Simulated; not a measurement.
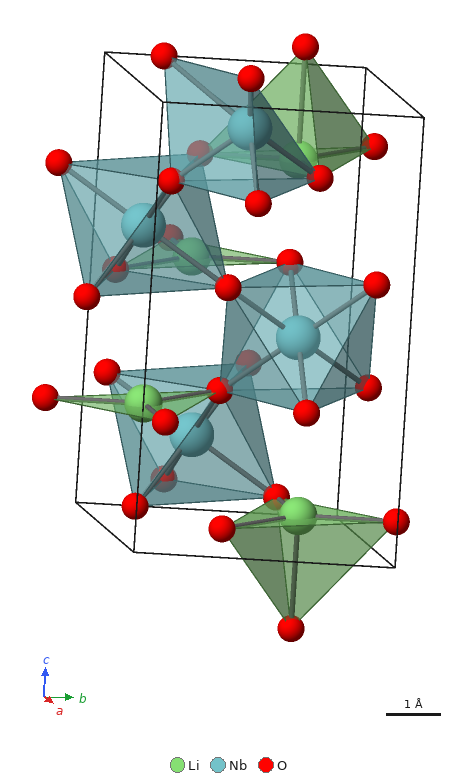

Fig. 1: The structure (polyhedral view of the cell of the calculation, set on other vectors, seen slightly off an axis; polyhedra are completed across the faces of the cell). An atom can appear more than once, as a periodic image.

# LiNbO3: single-point calculation

The run: single-point calculation of LiNbO3 (P1, 20 atoms in the cell). Method and program: DFT LDA, scalar-relativistic, plane waves, PAW, no spin polarisation.

The structure derives from an entry of the Crystallography Open Database. It belongs to a series of runs on one base structure; here: the crystal above the cut slid by 0.1667 of the vector 1 a1 + 1 a2 (8.875 Å). Figures and captions count atoms from 1; the log counts them from 0 in places.

## Input file
```yaml
crystal:
  lattice:
    - [-5.1240674056, 0.0, 0.0]
    - [-2.5620337028, -4.437572544, 0.0]
    - [-3.8433067576, -2.2189341911, 9.0368573106]
  atoms:
    - { symbol: Li, position: [0.23955625, 0.23955625, 0.8125] }
    - { symbol: Li, position: [0.82290625, 0.82290625, 0.3125] }
    - { symbol: Li, position: [0.03123125, 0.03123125, 0.5625] }
    - { symbol: Li, position: [0.61458125, 0.61458125, 0.0625] }
    - { symbol: Nb, position: [0.42706875, 0.42706875, 0.4375] }
    - { symbol: Nb, position: [-0.15628125, -0.15628125, 0.9375] }
    - { symbol: Nb, position: [0.21874375, 0.21874375, 0.1875] }
    - { symbol: Nb, position: [0.63539375, 0.63539375, 0.6875] }
    - { symbol: O, position: [0.2391470925, 0.61458125, 0.0625] }
    - { symbol: O, position: [0.6557970925, 0.03123125, 0.5625] }
    - { symbol: O, position: [-0.0099845925, 0.2391470925, 0.0625] }
    - { symbol: O, position: [0.4066654075, 0.6557970925, 0.5625] }
    - { symbol: O, position: [0.61458125, -0.0099845925, 0.0625] }
    - { symbol: O, position: [0.03123125, 0.4066654075, 0.5625] }
    - { symbol: O, position: [0.1983404075, 0.82290625, 0.3125] }
    - { symbol: O, position: [0.6149904075, 0.23955625, 0.8125] }
    - { symbol: O, position: [0.4474720925, 0.1983404075, 0.3125] }
    - { symbol: O, position: [0.8641220925, 0.6149904075, 0.8125] }
    - { symbol: O, position: [0.82290625, 0.4474720925, 0.3125] }
    - { symbol: O, position: [0.23955625, 0.8641220925, 0.8125] }
basis:
  ecutwfc: 420
kpoints:
  mp_grid: { grid: [5, 5, 3] }
hamiltonian:
  xc: lda
scf:
  occupations: { method: gaussian, width: 0.05 }
output:
  forces: true
  stress: true
  eigenvalues: true
  write_density: true
  write_potential: true
  elf: true
  volumetric_format: npy
```

Hardware: 2 threads of Intel Xeon @ 2.50GHz (Skylake/Cascade Lake), 32 GiB of memory available, shared host.

Launch command:
```bash
dft run input.yaml --threads 2 --pin off --max-ram 5120MiB --backend cpu --events-out ev --progress --plain --runs-dir out
```

## The program's output
```
Engine: dft, x86_64-unknown-linux-gnu
Pseudopotentials: kind: paw
Pseudopotential: Li, paw, valence charge 3, recommended cutoff 420 eV (normal), Li.paw
Pseudopotential: Nb, paw, valence charge 13, recommended cutoff 420 eV (normal), Nb.paw
Pseudopotential: O, paw, valence charge 6, recommended cutoff 420 eV (normal), O.paw
Functional definition: SPW92
  exchange = slater_x
  correlation = pw_c
Crystal: 20 atoms, lattice volume = 205.484 Å³
Basis set: ecut = 420 eV, 4029 PW (Γ)
Bands: 88, of which v1, the nominal top of the filled ones, is band 68 counted from 1 (67 counted from 0)
Symmetry: 1 space group operations
Space group: P1 (ITA 1), of the structure as read, at distance tolerance 5.9e-5 Å
k-points: 38 of 75 (time reversal used)
Non-local potential: Li, projectors of the file, l = 0: 3, l = 1: 2, l = 2: 1
Non-local potential: Nb, projectors of the file, l = 0: 3, l = 1: 2, l = 2: 2, l = 3: 1
Non-local potential: O, projectors of the file, l = 0: 2, l = 1: 2, l = 2: 1
PAW form: soft (Blöchl's): semilocal exchange-correlation on the pseudo side does not see the compensation charge
PAW frozen core: Nb, regenerated for the run's functional, and the local potential with it (the file was generated under x = pbe(κ = 0.804, μ = 0.2195149727645171), c = pbe(β = 0.06672455060314922))
PAW frozen core: O, regenerated for the run's functional, and the local potential with it (the file was generated under x = pbe(κ = 0.804, μ = 0.2195149727645171), c = pbe(β = 0.06672455060314922))
PAW one-centre angular grid: Li, 110 points (default); XC on 64 Gauss nodes
PAW one-centre angular grid: Nb, 590 points (default); XC on 64 Gauss nodes
PAW one-centre angular grid: O, 110 points (default); XC on 64 Gauss nodes
Initial density: superposition of atomic densities (neutral atoms: chi_scale 0, normalization atom), corrected by the library's trained network
Initial wavefunctions: pseudopotential atomic-orbital guess
Functional: x = slater, c = lda
SCF iter   1: F=—  HF=-25253.843498 eV  |F-HF|=—  |Δ(HF+E_count)|=         —  Δρ=2.13e-2  dr2=1.06e0  ethr=1.77e-3  ⟨swp⟩=6.0  Hψ=13000  notcnv=0  defer=107
preconditioner: auto → Resta (q_TF=auto, 2.547 Å⁻¹)  ε∞=5.8  [insulator: Δε(μ)=1.882 eV  Ē_g=11.526 eV  σ=0.050 eV  W_gap=1.00  n_scr=54 (ndim 8)  ℏωp=25.4 eV  f_vac=0.008  D(μ)=0.00/eV (n_scr^D=0)  ε∞_Penn≈5.8]
SCF iter   2: F=—  HF=-25253.662600 eV  |F-HF|=—  |Δ(HF+E_count)|=   1.81e-1  Δρ=8.17e-3  dr2=2.11e-1  ethr=7.76e-4  ⟨swp⟩=2.0  Hψ=4150  notcnv=0  defer=482
SCF iter   3: F=—  HF=-25253.619853 eV  |F-HF|=—  |Δ(HF+E_count)|=   4.27e-2  Δρ=1.63e-3  dr2=1.39e-2  ethr=1.55e-4  ⟨swp⟩=2.0  Hψ=4375  notcnv=0  defer=482
SCF iter   4: F=—  HF=-25253.616740 eV  |F-HF|=—  |Δ(HF+E_count)|=   3.11e-3  Δρ=3.49e-4  dr2=5.47e-4  ethr=1.02e-5  ⟨swp⟩=2.0  Hψ=4025  notcnv=0  defer=482
SCF iter   5: F=—  HF=-25253.616608 eV  |F-HF|=—  |Δ(HF+E_count)|=   1.32e-4  Δρ=1.15e-4  dr2=3.20e-5  ethr=4.02e-7  ⟨swp⟩=2.0  Hψ=4230  notcnv=0  defer=482
SCF iter   6: F=—  HF=-25253.616635 eV  |F-HF|=—  |Δ(HF+E_count)|=   2.70e-5  Δρ=3.98e-5  dr2=2.78e-6  ethr=2.35e-8  ⟨swp⟩=2.9  Hψ=6171  notcnv=0  defer=482
SCF iter   7: F=—  HF=-25253.616635 eV  |F-HF|=—  |Δ(HF+E_count)|=   5.80e-7  Δρ=7.05e-6  dr2=1.15e-7  ethr=2.04e-9  ⟨swp⟩=2.0  Hψ=4560  notcnv=0  defer=482
SCF iter   8: F=-25253.616635 eV  HF=-25253.616635 eV  |F-HF|=2.20e-9  |Δ(HF+E_count)|=   1.09e-8  Δρ=1.68e-6  dr2=6.02e-9  ethr=7.35e-11  ⟨swp⟩=15.6  Hψ=22170  notcnv=0
SCF 1 converged in 8 iterations: F = -25253.616635 eV  dr2 = 6.02e-9
  greatest PAW one-centre occupation: 1.000 electrons in one spin orbital (limit 2), on the Li atom at site 3 (counted from 0), in its partial waves of l = 0
```

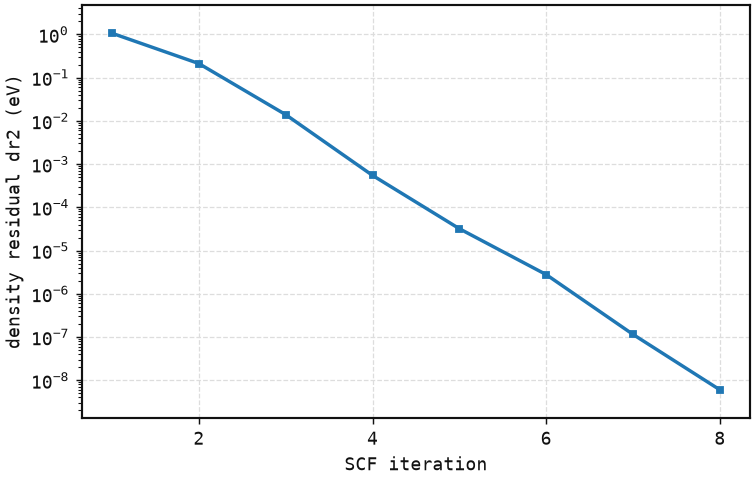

Fig. 2: Convergence of the self-consistent field: density residual dr2 against the SCF iteration. The residual falls at every step.

```
SCF converged after 8 iterations
Free energy (F): -25253.616635 eV
Harris-Foulkes:  -25253.616635 eV  (|F-HF|=2.20e-9)
Internal energy: -25253.616635 eV  (E = F + TS)
E sigma→0 (E₀):  -25253.616635 eV
Fermi energy:    9.271900 eV
--- Per-component energies (eV) ---
  E_band       = -1026.072773
  E_kinetic    = 3784.777429
  E_local      = -8570.772695  (includes V_loc(G=0)·N_el)
  E_nonlocal   = 949.189978
  E_hartree    = 2886.248647
  E_xc         = -1616.952040
  E_vxc        = -2033.305644  (∫ρ·V_xc dr)
  E_paw        = -13697.824349  (= ΣΔE_a)
  E_vpaw       = -928.487647  (= ΣTr[D̂ρ^β])
  E_aug_tail   = 0.029807  (compensation charges beyond the density's cutoff)
  E_ewald      = -8991.179247
  E_core_change = 2.865835  (= ΣΔE_core)
  E_smearing   = -0.000000  (= −TS)
  E_closure    = 0.000000  (closes the sum)
  Σ components = -25253.616635   (vs F -25253.616635, Δ=0.00e0)
--- Forces (eV/Å), atoms counted from 1 ---
  atom   1  Li     0.13778616    -0.09617588     0.16405396
  atom   2  Li    -0.21708309     0.02065081    -0.05361359
  atom   3  Li    -0.01759410    -0.00209393     0.02061896
  atom   4  Li     5.29102527     3.25133149     4.06561217
  atom   5  Nb    -0.10532071     0.05435521    -0.09460148
  atom   6  Nb   -12.91561810    12.49042480   -21.59866589
  atom   7  Nb     3.12956426    -4.05907392     0.11315616
  atom   8  Nb     0.40405953    -0.44242604     0.07122925
  atom   9  O      1.14309921     0.89545313     1.11806037
  atom  10  O     -0.00157122     0.10941881     0.07288740
  atom  11  O     -1.36312265    -1.66553877     0.23893405
  atom  12  O     -0.02479429     0.05872765     0.05204374
  atom  13  O      4.12941762   -10.61484819    16.10303244
  atom  14  O      0.05942795    -0.11948830     0.11523095
  atom  15  O     -0.25724707     0.34718656     0.05567819
  atom  16  O     -0.10333204     0.90956248    -0.07929041
  atom  17  O     -0.28802552     0.21592479     0.04412717
  atom  18  O      0.73476955    -0.42230034     0.44267409
  atom  19  O      0.13785090    -0.06628915     0.19103613
  atom  20  O      0.12667735    -0.86479751    -1.04222557
  max |Σ_I F_I| component: 3.10e-5 eV/Å
--- Stress (GPa, compression-positive) ---
        2.643686      -1.045023      10.213318
       -1.045023       8.067380     -11.530424
       10.213318     -11.530424      19.864995
  P = ⅓ Tr σ = 10.1920 GPa (101.920 kbar)
--- Band table (eV; the first three rows and the last of 38) ---
  k-point 0: bands = ["-47.0978", "-46.5440", "-46.4873", "-46.3354", "-36.6505", "-33.9449", "-33.9307", "-33.8600", "-25.3657", "-23.1358", "-22.9338", "-22.8789", "-22.8619", "-22.8413", "-22.8188", "-22.7724", "-22.7464", "-22.7235", "-22.5644", "-22.5520", "-10.0788", "-9.0253", "-8.6806", "-8.5976", "-8.4520", "-8.2505", "-8.1766", "-7.8812", "-7.7254", "-7.5250", "-7.0713", "-6.9090", "1.0418", "1.2130", "1.4565", "2.8400", "2.9155", "3.1175", "3.2325", "3.3396", "3.7163", "3.8596", "4.1440", "4.3355", "4.4300", "4.5367", "4.7139", "4.9315", "5.0590", "5.2908", "5.5453", "5.6587", "5.7690", "6.1424", "6.3187", "6.3835", "6.6960", "6.7755", "6.9948", "7.0804", "7.1607", "7.2102", "7.2336", "7.3067", "7.4392", "7.6822", "7.9588", "8.1964", "10.3462", "10.6177", "10.9148", "11.2365", "11.4732", "11.7595", "12.0089", "12.0856", "12.4684", "12.6611", "12.6954", "13.5104", "13.8413", "14.7225", "15.3831", "15.7981", "16.0807", "16.4872", "16.7337", "16.9571"]
  k-point 1: bands = ["-47.0978", "-46.5440", "-46.4873", "-46.3354", "-36.6505", "-33.9449", "-33.9307", "-33.8600", "-25.3657", "-23.1359", "-22.9284", "-22.8799", "-22.8778", "-22.8376", "-22.8099", "-22.7729", "-22.7468", "-22.7224", "-22.5658", "-22.5520", "-10.0555", "-9.0902", "-8.6698", "-8.6430", "-8.4984", "-8.2664", "-8.0400", "-7.7874", "-7.6691", "-7.6026", "-7.1358", "-6.9184", "1.0610", "1.1943", "1.4802", "2.8100", "2.9662", "3.1750", "3.2312", "3.4005", "3.5824", "3.9076", "4.0995", "4.1915", "4.3876", "4.4848", "4.7480", "4.8178", "5.0220", "5.3690", "5.5872", "5.7729", "6.0375", "6.2592", "6.2945", "6.3485", "6.6697", "6.7562", "6.9459", "7.0827", "7.1610", "7.2257", "7.2418", "7.2755", "7.4480", "7.6159", "7.8908", "8.1372", "10.4206", "10.6682", "10.8322", "11.1825", "11.3806", "11.6984", "12.0072", "12.2375", "12.4744", "12.7254", "12.8673", "13.3454", "13.9150", "14.8017", "15.4228", "15.6521", "15.7928", "16.3910", "16.8324", "17.1812"]
  k-point 2: bands = ["-47.0978", "-46.5439", "-46.4873", "-46.3354", "-36.6505", "-33.9449", "-33.9308", "-33.8601", "-25.3664", "-23.1371", "-22.9360", "-22.8820", "-22.8637", "-22.8507", "-22.8173", "-22.7671", "-22.7475", "-22.7189", "-22.5622", "-22.5512", "-10.0419", "-8.9451", "-8.7091", "-8.6181", "-8.4082", "-8.2903", "-8.1414", "-7.7974", "-7.7623", "-7.6083", "-7.1346", "-6.9301", "1.1192", "1.2093", "1.5089", "2.9124", "3.0161", "3.1783", "3.2773", "3.4536", "3.6376", "3.7543", "4.1116", "4.2224", "4.3896", "4.5842", "4.8297", "5.0595", "5.1751", "5.4106", "5.5721", "5.7010", "5.8947", "6.0135", "6.2546", "6.3668", "6.4835", "6.5765", "6.8435", "6.9567", "7.0596", "7.1475", "7.1940", "7.2714", "7.3156", "7.6066", "7.8057", "8.1070", "10.5451", "10.7694", "10.9624", "11.2751", "11.5116", "11.6219", "11.9522", "12.2750", "12.4643", "12.6223", "12.7420", "13.4190", "14.0948", "14.8303", "15.3859", "15.7305", "15.9319", "16.4817", "16.9210", "17.2210"]
  k-point 37: bands = ["-47.0976", "-46.5436", "-46.4874", "-46.3355", "-36.6506", "-33.9449", "-33.9308", "-33.8601", "-25.3671", "-23.1387", "-22.9362", "-22.8986", "-22.8723", "-22.8499", "-22.8232", "-22.7673", "-22.7353", "-22.7158", "-22.5563", "-22.5503", "-9.9637", "-8.8272", "-8.6844", "-8.5975", "-8.3860", "-8.2433", "-8.0873", "-7.8707", "-7.8253", "-7.7441", "-7.1804", "-6.9986", "1.1430", "1.2635", "1.6672", "2.9259", "3.1515", "3.2632", "3.3907", "3.6997", "3.8418", "3.9875", "4.0898", "4.2936", "4.4913", "4.5775", "4.8240", "4.9267", "5.0353", "5.4067", "5.5694", "5.6629", "5.8053", "5.9645", "6.0936", "6.1720", "6.3953", "6.5107", "6.6189", "6.6432", "6.7620", "6.8949", "7.0180", "7.2313", "7.3354", "7.5600", "7.6171", "8.0813", "10.7026", "10.9859", "11.0421", "11.3959", "11.5550", "11.7359", "11.9137", "12.0797", "12.2763", "12.5913", "12.8389", "13.3469", "14.2419", "15.0265", "15.6178", "15.9920", "16.2656", "16.5734", "16.9986", "17.2369"]
```

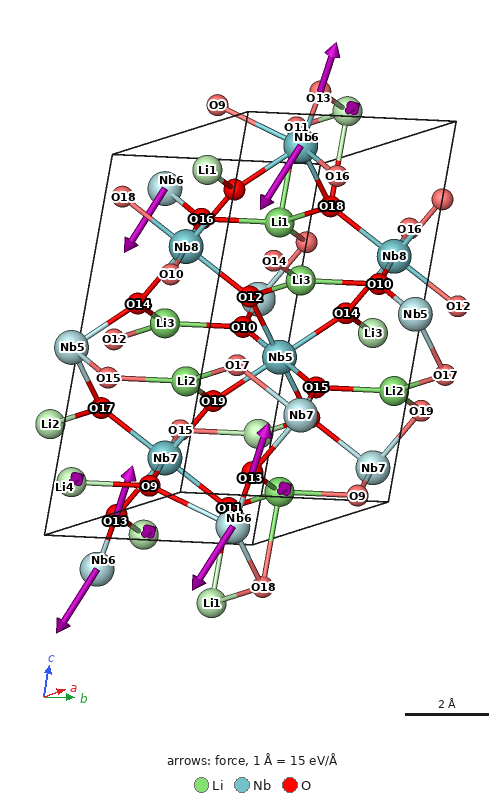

Fig. 3: Forces on the atoms as pink arrows (ball-and-stick view of the cell of the calculation, set on other vectors, seen at an oblique angle; neighbours outside the cell are drawn fainter; atoms are numbered from 1 in the order of the input); the smallest are left out. The largest act on Nb6 (28.09 eV/Å); O13 (19.72 eV/Å). The geometry is not a stationary point of this energy.

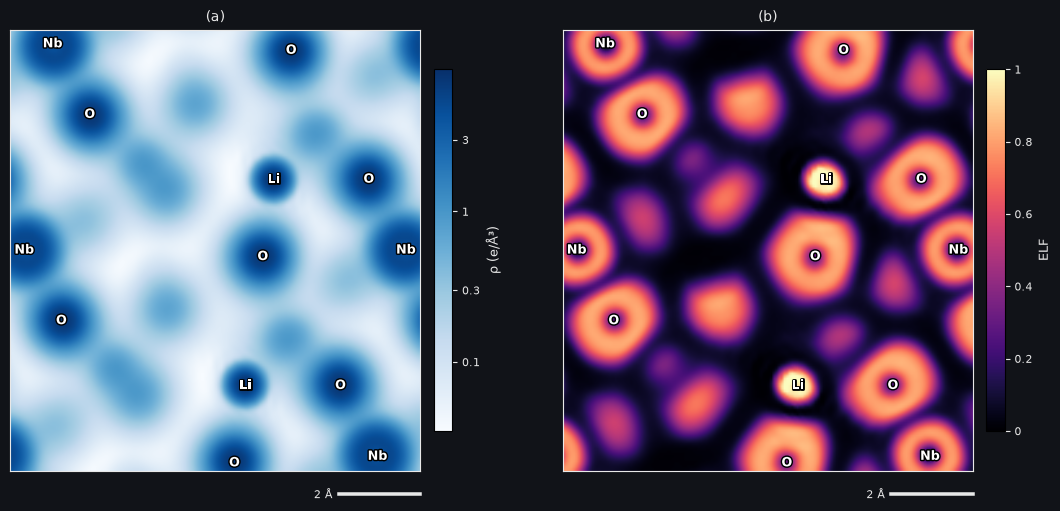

Fig. 4: (a) valence charge density (pseudo); (b) electron localisation function on the (110) plane of the conventional cell. Li–O (1.92 Å): ρ at the midpoint is about 0.4 e/Å³; the ELF is about 0.55 at the midpoint. Away from the nuclei the density in this plane falls to 0.03 e/Å³ at its lowest. The strong features right at Li and Nb lie inside the PAW spheres (semicore, d or f shells) and say nothing about bonding. In a PAW calculation such maps are meaningful between the atoms, not at the nuclei.

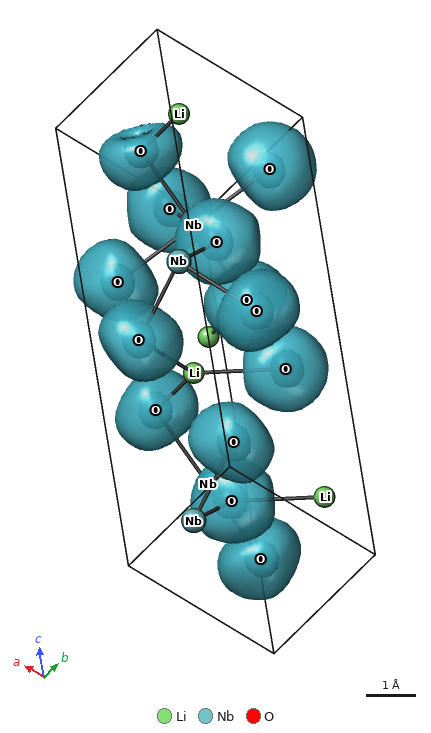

Fig. 5: Isosurface of the ELF at 0.7 (cyan), seen at an oblique angle. Only the valence region is drawn (cores and ρ < 0.01 e/Å³ removed). Sticks mark near contacts. The outline is the cell set on symmetry axes. Values along the shortest contacts: Nb–O (1.50 Å): the ELF is about 0.45 at the midpoint. Li–O (1.92 Å): the ELF is about 0.55 at the midpoint.

## Results in brief

```tsv
quantity	value
outcome	converged
space group (tolerance 0.01 Å)	P1 (1)
electrons treated	136
free energy	−25253.6166 eV
Fermi energy	9.272 eV
gap on the k-point mesh	2.15 eV
pressure	10.19 GPa
largest force (length of the vector)	28.095 eV/Å
wall time	41 s (CPU time 82 s)
peak memory	0.86 GiB
```
